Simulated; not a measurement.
# C₉H₁₇HfNO₂: one molecule under many settings

How do the results and run time of C₉H₁₇HfNO₂ respond when the settings are drawn wide?

The runs use an electronic-structure code, Gaussian basis; the settings change from run to run.

### 1 The relaxed structure

An earlier PBE0-D4 in a triple-zeta def2 set relaxation fixed the geometry. Hf takes a core potential in def2 sets; no spin-orbit term is included.

SMILES `CC[C@@]12[C@H]3[C@H]4[C@H]5[C@@H]1[Hf]4532([NH2])([O]C)[O]C`, 30 atoms, charge 0, spin multiplicity 1.

Atoms are counted from 1 here; the program's logs count them from 0.

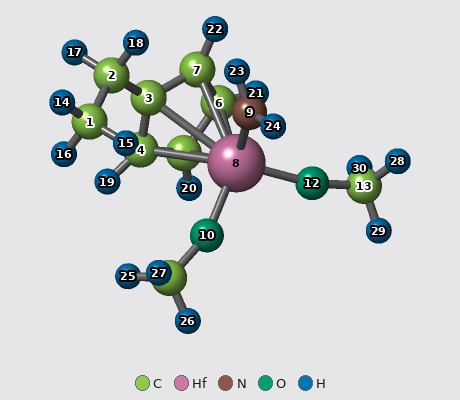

The geometry (carbon green, hafnium pink, nitrogen brown, oxygen teal, hydrogen blue); atoms are numbered from 1 in the order of the file.

### 2 PBE0/def2-TZVPD

Set apart from the defaults: charge +1, multiplicity 2.

Input file in.yaml:

```yaml
crystal:
  periodic: [false, false, false]
  atoms:
    - {symbol: C, position_ang: [-1.830363, -2.348057, 0.824033]}
    - {symbol: C, position_ang: [-2.494451, -0.987623, 0.679507]}
    - {symbol: C, position_ang: [-1.752739, -0.025339, -0.195263]}
    - {symbol: C, position_ang: [-1.077553, -0.320117, -1.399774]}
    - {symbol: C, position_ang: [-0.562761, 0.884234, -1.935582]}
    - {symbol: C, position_ang: [-0.926020, 1.935034, -1.067264]}
    - {symbol: C, position_ang: [-1.645445, 1.373439, 0.006584]}
    - {symbol: Hf, position_ang: [0.739343, 0.487769, 0.155298]}
    - {symbol: N, position_ang: [0.315205, 0.355147, 2.165543]}
    - {symbol: O, position_ang: [1.711282, -1.138441, -0.245173]}
    - {symbol: C, position_ang: [1.987414, -2.436572, -0.625961]}
    - {symbol: O, position_ang: [2.071456, 1.877656, -0.035050]}
    - {symbol: C, position_ang: [2.743761, 3.065595, -0.241135]}
    - {symbol: H, position_ang: [-2.430790, -3.007264, 1.454687]}
    - {symbol: H, position_ang: [-0.842290, -2.245726, 1.279051]}
    - {symbol: H, position_ang: [-1.710326, -2.840251, -0.143958]}
    - {symbol: H, position_ang: [-3.505468, -1.115835, 0.274014]}
    - {symbol: H, position_ang: [-2.625531, -0.536570, 1.667534]}
    - {symbol: H, position_ang: [-0.956675, -1.301224, -1.835695]}
    - {symbol: H, position_ang: [0.013556, 0.979189, -2.845120]}
    - {symbol: H, position_ang: [-0.666399, 2.976951, -1.185844]}
    - {symbol: H, position_ang: [-2.047030, 1.915366, 0.851293]}
    - {symbol: H, position_ang: [-0.558845, 0.487062, 2.648318]}
    - {symbol: H, position_ang: [1.035722, 0.175913, 2.852142]}
    - {symbol: H, position_ang: [1.275765, -2.794070, -1.382971]}
    - {symbol: H, position_ang: [2.995340, -2.511546, -1.051969]}
    - {symbol: H, position_ang: [1.932013, -3.118643, 0.231855]}
    - {symbol: H, position_ang: [2.884314, 3.606478, 0.703073]}
    - {symbol: H, position_ang: [3.734219, 2.882870, -0.675763]}
    - {symbol: H, position_ang: [2.193264, 3.724565, -0.926421]}
basis:
  gaussian: {orbitals: def2-TZVPD}
total_charge: 1
magnetization: {spin_polarized: true, initial_magnetization: 1}
hamiltonian: {xc: {name: PBE0}}
output: {forces: true}
```

Command:

```sh
> dft run in.yaml --threads 11 --pin off --events-out ev --progress --plain --max-ram 110592MiB --backend cuda --devices 0, --max-vram 75GiB
```

Standard output, cut to the lines that bear on the results:

```text
Functional definition: PBE0
  name "PBE0"
  cite "Adamo & Barone, J. Chem. Phys. 110, 6158 (1999) doi:10.1063/1.478522"
  cite "Perdew, Burke & Ernzerhof, Phys. Rev. Lett. 77, 3865 (1996) doi:10.1103/PhysRevLett.77.3865"
  parent pbe
[...]
3419 factors; their error is unknown
[...]
mean field -16486.07793209 eV, -605.8521893393 hartree, gradient 2.0e-5 eV, S^2 0.766200; 7 other end points of the search recorded, 0 dependent functions left out
[...]
reference -16486.07799272 eV, -605.8521915674 hartree; 53, 52 occupied and 593, 594 virtual orbitals, 3419 factors
Total energy: -16486.07799272 eV, -605.8521915674 hartree
Atom 0 at    -1.830363    -2.348057     0.824033 Å, force    -0.074276    -0.040428    -0.077201 eV/Å
Atom 1 at    -2.494451    -0.987623     0.679507 Å, force     0.084066     0.040938     0.012227 eV/Å
Atom 2 at    -1.752739    -0.025339    -0.195263 Å, force    -0.551661     0.216187     0.892846 eV/Å
Atom 3 at    -1.077553    -0.320117    -1.399774 Å, force     0.637752     0.221882    -0.927771 eV/Å
Atom 4 at    -0.562761     0.884234    -1.935582 Å, force     0.137428    -0.792244    -0.217773 eV/Å
Atom 5 at    -0.926020     1.935034    -1.067264 Å, force    -0.218059     0.291657     0.258864 eV/Å
Atom 6 at    -1.645445     1.373439     0.006584 Å, force     0.070839    -0.051484     0.330243 eV/Å
[...]
Atom 14 at    -0.842290    -2.245726     1.279051 Å, force     0.033634    -0.055754     0.036713 eV/Å
Atom 15 at    -1.710326    -2.840251    -0.143958 Å, force     0.006433    -0.039057     0.038994 eV/Å
Atom 16 at    -3.505468    -1.115835     0.274014 Å, force    -0.003288     0.026372    -0.040257 eV/Å
Atom 17 at    -2.625531    -0.536570     1.667534 Å, force    -0.105691     0.035243    -0.046644 eV/Å
Atom 18 at    -0.956675    -1.301224    -1.835695 Å, force    -0.057413     0.009647    -0.052261 eV/Å
Atom 19 at     0.013556     0.979189    -2.845120 Å, force    -0.038151     0.001163    -0.039293 eV/Å
Atom 20 at    -0.666399     2.976951    -1.185844 Å, force    -0.073017     0.042018    -0.050035 eV/Å
Atom 21 at    -2.047030     1.915366     0.851293 Å, force    -0.075525     0.037037    -0.039306 eV/Å
Atom 22 at    -0.558845     0.487062     2.648318 Å, force    -0.185901     0.122866     0.184452 eV/Å
Atom 23 at     1.035722     0.175913     2.852142 Å, force     0.143262    -0.146822     0.235404 eV/Å
Atom 24 at     1.275765    -2.794070    -1.382971 Å, force    -0.002287     0.070311     0.086675 eV/Å
Atom 25 at     2.995340    -2.511546    -1.051969 Å, force    -0.085684     0.066055     0.065020 eV/Å
Atom 26 at     1.932013    -3.118643     0.231855 Å, force    -0.038126     0.078440    -0.005741 eV/Å
Atom 27 at     2.884314     3.606478     0.703073 Å, force    -0.080363    -0.050463    -0.025309 eV/Å
Atom 28 at     3.734219     2.882870    -0.675763 Å, force    -0.112258    -0.049413     0.050098 eV/Å
Atom 29 at     2.193264     3.724565    -0.926421 Å, force    -0.056635    -0.087931     0.084191 eV/Å
Dipole moment:    -0.320637     0.065138     0.233937 e Å
```

Wall time 8.5 s (1 × H100 with 11 threads of AMD EPYC 7R13, shared host).

Largest force 1.889 eV/Å, ⟨S²⟩ 0.766.

### 3 r2SCAN/ANO-RCC-VTZP

Options: unrestricted orbitals.

in.yaml, as its differences from that of step 2:

```diff
@@ -34,6 +34,4 @@
 basis:
-  gaussian: {orbitals: def2-TZVPD}
-total_charge: 1
-magnetization: {spin_polarized: true, initial_magnetization: 1}
-hamiltonian: {xc: {name: PBE0}}
-output: {forces: true}
+  gaussian: {orbitals: ANO-RCC-VTZP}
+magnetization: {spin_polarized: true, initial_magnetization: 0}
+hamiltonian: {xc: {name: r2SCAN}}
```

The command is unchanged.

Standard output:

```text
Functional definition: r2SCAN
  name "r2SCAN"
  cite "Furness, Kaplan, Ning, Perdew & Sun, J. Phys. Chem. Lett. 11, 8208 (2020) doi:10.1021/acs.jpclett.0c02405"
  cite "Furness, Kaplan, Ning, Perdew & Sun, J. Phys. Chem. Lett. 11, 9248 (2020) doi:10.1021/acs.jpclett.0c03077"
  parent r2scan
  parameter k0 = 0.174
  parameter k1 = 0.065
  parameter a1 = 4.9479
  exchange = r2scan_x(k0 = k0, k1 = k1, a1 = a1)
  correlation = r2scan_c
4494 factors; their error is unknown
mean field evaluation 1: about -425519.3836 eV, gradient 1.1e2 eV
mean field evaluation 2: about -425343.1002 eV, gradient 2.6e2 eV
mean field evaluation 4: about -425559.2340 eV, gradient 2.3e1 eV
mean field evaluation 8: about -425560.3549 eV, gradient 4.3e-1 eV
mean field evaluation 16: about -425560.2631 eV, gradient 2.9e-3 eV
mean field -425560.26305439 eV, -15639.0512121424 hartree, gradient 1.1e-5 eV, S^2 0.000000; 0 other end points of the search recorded, 0 dependent functions left out
reference -425560.26311312 eV, -15639.0512143004 hartree; 83, 83 occupied and 619, 619 virtual orbitals, 4494 factors
Total energy: -425560.26311312 eV, -15639.0512143004 hartree
Relativity: scalar
```

Wall time 12 s (1 × H100 with 11 threads of AMD EPYC 7R13, shared host).

⟨S²⟩ 0.000.

### 4 RPA/ANO-RCC-VTZP

Options: charge +1, multiplicity 2, atoms shaken by 0.08 Å, correlated electrons set to all, the search for lower states set to off.

Input file in.yaml:

```yaml
crystal:
  periodic: [false, false, false]
  atoms:
    - {symbol: C, position_ang: [-1.746896, -2.102295, 0.868461]}
    - {symbol: C, position_ang: [-2.586334, -1.088672, 0.730485]}
    - {symbol: C, position_ang: [-1.750517, 0.016895, -0.085413]}
    - {symbol: C, position_ang: [-1.133353, -0.360682, -1.516116]}
    - {symbol: C, position_ang: [-0.584385, 0.905201, -1.861283]}
    - {symbol: C, position_ang: [-0.901697, 1.928653, -1.106272]}
    - {symbol: C, position_ang: [-1.722718, 1.420427, -0.019500]}
    - {symbol: Hf, position_ang: [0.599476, 0.415319, 0.235174]}
    - {symbol: N, position_ang: [0.413879, 0.418938, 2.264917]}
    - {symbol: O, position_ang: [1.644639, -1.211671, -0.294481]}
    - {symbol: C, position_ang: [1.963381, -2.470422, -0.617485]}
    - {symbol: O, position_ang: [2.096266, 1.862644, 0.123112]}
    - {symbol: C, position_ang: [2.912636, 2.991448, -0.284584]}
    - {symbol: H, position_ang: [-2.478938, -2.884689, 1.612458]}
    - {symbol: H, position_ang: [-0.879885, -2.288833, 1.357477]}
    - {symbol: H, position_ang: [-1.827866, -2.739280, -0.104587]}
    - {symbol: H, position_ang: [-3.602922, -1.136653, 0.156281]}
    - {symbol: H, position_ang: [-2.550980, -0.596004, 1.696112]}
    - {symbol: H, position_ang: [-0.944945, -1.313708, -1.915136]}
    - {symbol: H, position_ang: [0.093355, 0.966251, -2.874606]}
    - {symbol: H, position_ang: [-0.775521, 3.019750, -1.054808]}
    - {symbol: H, position_ang: [-2.046054, 1.967567, 0.871811]}
    - {symbol: H, position_ang: [-0.555205, 0.492090, 2.709815]}
    - {symbol: H, position_ang: [1.166169, 0.171496, 2.711236]}
    - {symbol: H, position_ang: [1.380540, -2.760005, -1.366438]}
    - {symbol: H, position_ang: [2.952254, -2.493260, -1.097609]}
    - {symbol: H, position_ang: [2.055726, -3.001971, 0.284196]}
    - {symbol: H, position_ang: [2.858827, 3.650368, 0.587885]}
    - {symbol: H, position_ang: [3.594579, 2.859308, -0.726483]}
    - {symbol: H, position_ang: [2.218662, 3.688886, -0.952466]}
basis:
  gaussian: {orbitals: ANO-RCC-VTZP}
total_charge: 1
magnetization: {spin_polarized: true, initial_magnetization: 1}
hamiltonian: {xc: {name: PBE0}}
correlation: {method: rpa, electrons: all}
scf: {lower_state_search: off}
```

The command is unchanged.

Standard output, cut to the lines that bear on the results:

```text
Functional definition: PBE0
  name "PBE0"
  cite "Adamo & Barone, J. Chem. Phys. 110, 6158 (1999) doi:10.1063/1.478522"
  cite "Perdew, Burke & Ernzerhof, Phys. Rev. Lett. 77, 3865 (1996) doi:10.1103/PhysRevLett.77.3865"
  parent pbe
[...]
4410 factors; integrals over basis functions are off by at most 1.2e-3 eV
[...]
mean field -425525.79655990 eV, -15637.7845918321 hartree, gradient 8.3e-6 eV, S^2 0.770881; 0 other end points of the search recorded, 0 dependent functions left out
reference -425306.24404088 eV, -15629.7161855762 hartree; 83, 82 occupied and 619, 620 virtual orbitals, 4410 factors
Total energy: -425458.43783241 eV, -15635.3092042541 hartree
Relativity: scalar
Checks for a lower state left out: stability, starts, cluster_reference, orbital_swaps, neighbouring_geometries, increment
```

Run time: 32 s. Hardware: 1 × H100 with 11 threads of AMD EPYC 7R13, shared host; peak host memory 9.7 GiB.

⟨S²⟩ 0.771.

### 5 PBE0/def2-SVP

Set apart from the defaults: atoms shaken by 0.08 Å, high accuracy.

Input file in.yaml:

```yaml
crystal:
  periodic: [false, false, false]
  atoms:
    - {symbol: C, position_ang: [-1.776499, -2.339454, 0.769962]}
    - {symbol: C, position_ang: [-2.396392, -0.961869, 0.599420]}
    - {symbol: C, position_ang: [-1.762675, 0.037156, -0.133492]}
    - {symbol: C, position_ang: [-1.052513, -0.369372, -1.374182]}
    - {symbol: C, position_ang: [-0.608595, 0.841636, -2.091240]}
    - {symbol: C, position_ang: [-1.003647, 1.968874, -1.116233]}
    - {symbol: C, position_ang: [-1.794617, 1.325474, -0.029284]}
    - {symbol: Hf, position_ang: [0.877400, 0.553995, 0.083503]}
    - {symbol: N, position_ang: [0.252562, 0.353966, 2.061634]}
    - {symbol: O, position_ang: [1.793468, -1.085864, -0.297608]}
    - {symbol: C, position_ang: [1.894166, -2.420183, -0.656093]}
    - {symbol: O, position_ang: [2.145463, 1.862711, -0.034873]}
    - {symbol: C, position_ang: [2.748155, 2.998150, -0.134218]}
    - {symbol: H, position_ang: [-2.433021, -2.923881, 1.533418]}
    - {symbol: H, position_ang: [-0.834287, -2.151907, 1.290855]}
    - {symbol: H, position_ang: [-1.628624, -2.832240, -0.110696]}
    - {symbol: H, position_ang: [-3.626684, -1.172024, 0.178924]}
    - {symbol: H, position_ang: [-2.562155, -0.531114, 1.636106]}
    - {symbol: H, position_ang: [-0.982605, -1.150202, -1.833595]}
    - {symbol: H, position_ang: [-0.065992, 1.032865, -2.974561]}
    - {symbol: H, position_ang: [-0.697141, 2.872554, -1.348273]}
    - {symbol: H, position_ang: [-1.919382, 1.959389, 0.933948]}
    - {symbol: H, position_ang: [-0.513062, 0.636810, 2.746122]}
    - {symbol: H, position_ang: [1.031448, 0.204354, 2.941498]}
    - {symbol: H, position_ang: [1.224505, -2.831814, -1.435600]}
    - {symbol: H, position_ang: [2.951146, -2.544181, -0.998511]}
    - {symbol: H, position_ang: [1.950891, -3.019213, 0.179797]}
    - {symbol: H, position_ang: [2.817733, 3.640908, 0.602985]}
    - {symbol: H, position_ang: [3.738917, 2.904979, -0.737933]}
    - {symbol: H, position_ang: [2.262624, 3.693490, -0.926725]}
basis:
  gaussian: {orbitals: def2-SVP}
hamiltonian: {xc: {name: PBE0}}
accuracy: high
```

Launched as before.

Standard output:

```text
Functional definition: PBE0
  name "PBE0"
  cite "Adamo & Barone, J. Chem. Phys. 110, 6158 (1999) doi:10.1063/1.478522"
  cite "Perdew, Burke & Ernzerhof, Phys. Rev. Lett. 77, 3865 (1996) doi:10.1103/PhysRevLett.77.3865"
  parent pbe
  parameter a = 0.25
  parameter kappa = 0.804
  parameter beta = 0.06672455060314922
  exchange = (1 - a)*pbe_x(kappa = kappa, mu = beta*pi^2/3) + a*exact_x
  correlation = pbe_c(beta = beta)
7218 factors; integrals over basis functions are off by at most 2.0e-7 eV
mean field evaluation 1: about -16446.8847 eV, gradient 1.0e2 eV
mean field evaluation 2: about -16410.5111 eV, gradient 1.6e2 eV
mean field evaluation 4: about -16470.4260 eV, gradient 8.9e0 eV
mean field evaluation 8: about -16471.3161 eV, gradient 1.7e0 eV
mean field evaluation 16: about -16471.3242 eV, gradient 1.0e-3 eV
mean field -16471.32424904 eV, -605.3100014877 hartree, gradient 5.9e-8 eV, S^2 0.000000; 0 other end points of the search recorded, 0 dependent functions left out
reference -16471.32425572 eV, -605.3100017330 hartree; 53, 53 occupied and 232, 232 virtual orbitals, 7218 factors
Total energy: -16471.32425572 eV, -605.3100017330 hartree
```

Run time: 4.3 s. Hardware: 1 × H100 with 11 threads of AMD EPYC 7R13, shared host.

### 6 MP2/def2-SVPD

Options: density fitting with def2-universal-jkfit, finite nuclei, a point charge of -1.00 e beside it.

Input file in.yaml:

```yaml
crystal:
  periodic: [false, false, false]
  atoms:
    - {symbol: C, position_ang: [-1.830363, -2.348057, 0.824033]}
    - {symbol: C, position_ang: [-2.494451, -0.987623, 0.679507]}
    - {symbol: C, position_ang: [-1.752739, -0.025339, -0.195263]}
    - {symbol: C, position_ang: [-1.077553, -0.320117, -1.399774]}
    - {symbol: C, position_ang: [-0.562761, 0.884234, -1.935582]}
    - {symbol: C, position_ang: [-0.926020, 1.935034, -1.067264]}
    - {symbol: C, position_ang: [-1.645445, 1.373439, 0.006584]}
    - {symbol: Hf, position_ang: [0.739343, 0.487769, 0.155298]}
    - {symbol: N, position_ang: [0.315205, 0.355147, 2.165543]}
    - {symbol: O, position_ang: [1.711282, -1.138441, -0.245173]}
    - {symbol: C, position_ang: [1.987414, -2.436572, -0.625961]}
    - {symbol: O, position_ang: [2.071456, 1.877656, -0.035050]}
    - {symbol: C, position_ang: [2.743761, 3.065595, -0.241135]}
    - {symbol: H, position_ang: [-2.430790, -3.007264, 1.454687]}
    - {symbol: H, position_ang: [-0.842290, -2.245726, 1.279051]}
    - {symbol: H, position_ang: [-1.710326, -2.840251, -0.143958]}
    - {symbol: H, position_ang: [-3.505468, -1.115835, 0.274014]}
    - {symbol: H, position_ang: [-2.625531, -0.536570, 1.667534]}
    - {symbol: H, position_ang: [-0.956675, -1.301224, -1.835695]}
    - {symbol: H, position_ang: [0.013556, 0.979189, -2.845120]}
    - {symbol: H, position_ang: [-0.666399, 2.976951, -1.185844]}
    - {symbol: H, position_ang: [-2.047030, 1.915366, 0.851293]}
    - {symbol: H, position_ang: [-0.558845, 0.487062, 2.648318]}
    - {symbol: H, position_ang: [1.035722, 0.175913, 2.852142]}
    - {symbol: H, position_ang: [1.275765, -2.794070, -1.382971]}
    - {symbol: H, position_ang: [2.995340, -2.511546, -1.051969]}
    - {symbol: H, position_ang: [1.932013, -3.118643, 0.231855]}
    - {symbol: H, position_ang: [2.884314, 3.606478, 0.703073]}
    - {symbol: H, position_ang: [3.734219, 2.882870, -0.675763]}
    - {symbol: H, position_ang: [2.193264, 3.724565, -0.926421]}
basis:
  gaussian: {orbitals: def2-SVPD, fitting: {mean_field: def2-universal-jkfit}, nuclear_model: gaussian, point_charges: [{charge: -1.00, position_ang: [7.545, 0.395, -0.120]}]}
hamiltonian: {xc: {name: HF}}
correlation: {method: mp2}
output: {forces: true}
```

Launched as before.

Standard output, cut to the lines that bear on the results:

```text
Functional definition: HF
  name "HF"
  cite "Fock, Z. Phys. 61, 126 (1930) doi:10.1007/BF01340294"
  parent pbe
[...]
1439 factors; integrals over basis functions are off by at most 2.4e-1 eV
[...]
mean field -16385.08123680 eV, -602.1406292456 hartree, gradient 2.4e-6 eV, S^2 0.000000; 0 other end points of the search recorded, 0 dependent functions left out
12 core orbitals not correlated: weight in the atoms' cores, before any rotation towards them, 1.000 or more for the frozen orbitals, at most 0.000 for the correlated occupied ones
reference -16385.08123680 eV, -602.1406292456 hartree; 41, 41 occupied and 364, 364 virtual orbitals, 1439 factors
second order -58.74433216 eV of doubles, -0.00000000 eV of singles
[...]
Total energy: -16443.82556896 eV, -604.2994436339 hartree
Atom 0 at    -1.830363    -2.348057     0.824033 Å, force     0.080018    -0.009796     0.002026 eV/Å
[...]
Atom 20 at    -0.666399     2.976951    -1.185844 Å, force     0.102144     0.310371    -0.040693 eV/Å
Atom 21 at    -2.047030     1.915366     0.851293 Å, force    -0.117724     0.147273     0.264390 eV/Å
Atom 22 at    -0.558845     0.487062     2.648318 Å, force    -0.346323     0.057386     0.213724 eV/Å
Atom 23 at     1.035722     0.175913     2.852142 Å, force     0.289289    -0.042999     0.234035 eV/Å
Atom 24 at     1.275765    -2.794070    -1.382971 Å, force    -0.183610    -0.037333    -0.151319 eV/Å
Atom 25 at     2.995340    -2.511546    -1.051969 Å, force     0.163935     0.020096    -0.036595 eV/Å
Atom 26 at     1.932013    -3.118643     0.231855 Å, force    -0.008748    -0.098967     0.167928 eV/Å
Atom 27 at     2.884314     3.606478     0.703073 Å, force     0.021923     0.057719     0.166404 eV/Å
Atom 28 at     3.734219     2.882870    -0.675763 Å, force     0.146669    -0.072901    -0.010436 eV/Å
Atom 29 at     2.193264     3.724565    -0.926421 Å, force    -0.181125     0.102549    -0.133555 eV/Å
Dipole moment:     0.219271     0.003230    -0.073415 e Å
```

Wall time 2.4 s (1 × H100 with 11 threads of AMD EPYC 7R13, shared host).

Largest force 0.758 eV/Å, dipole 1.11 D.

### 7 PBE0-DH/ANO-RCC-VTZP

Options: multiplicity 3, relativity set to scalar, high accuracy.

in.yaml, as its differences from that of step 6:

```diff
@@ -34,5 +34,5 @@
 basis:
-  gaussian: {orbitals: def2-SVPD, fitting: {mean_field: def2-universal-jkfit}, nuclear_model: gaussian, point_charges: [{charge: -1.00, position_ang: [7.545, 0.395, -0.120]}]}
-hamiltonian: {xc: {name: HF}}
-correlation: {method: mp2}
-output: {forces: true}
+  gaussian: {orbitals: ANO-RCC-VTZP}
+magnetization: {spin_polarized: true, initial_magnetization: 2}
+hamiltonian: {xc: {name: PBE0-DH}, pseudopotentials: {relativity: scalar}}
+accuracy: high
```

The command is unchanged.

Standard output, cut to the lines that bear on the results:

```text
Functional definition: PBE0-DH
  name "PBE0-DH"
  cite "Brémond & Adamo, J. Chem. Phys. 135, 024106 (2011) doi:10.1063/1.3604569"
  cite "Perdew, Burke & Ernzerhof, Phys. Rev. Lett. 77, 3865 (1996) doi:10.1103/PhysRevLett.77.3865"
[...]
13523 factors; integrals over basis functions are off by at most 5.6e-9 eV
[...]
mean field -425506.31054124 eV, -15637.0684938544 hartree, gradient 4.2e-8 eV, S^2 2.038466; 7 other end points of the search recorded, 0 dependent functions left out
35 core orbitals not correlated: weight in the atoms' cores, before any rotation towards them, 1.000 or more for the frozen orbitals, at most 0.000 for the correlated occupied ones
reference -425506.31054853 eV, -15637.0684941223 hartree; 49, 47 occupied and 618, 620 virtual orbitals, 13523 factors
second order -116.54675061 eV of doubles, -0.00000000 eV of singles
Total energy: -425520.87889236 eV, -15637.6038708832 hartree
Relativity: scalar
```

Wall time 2 min (1 × H100 with 11 threads of AMD EPYC 7R13, shared host); peak host memory 28 GiB.

⟨S²⟩ 2.038.

[end of part 1 of 2]
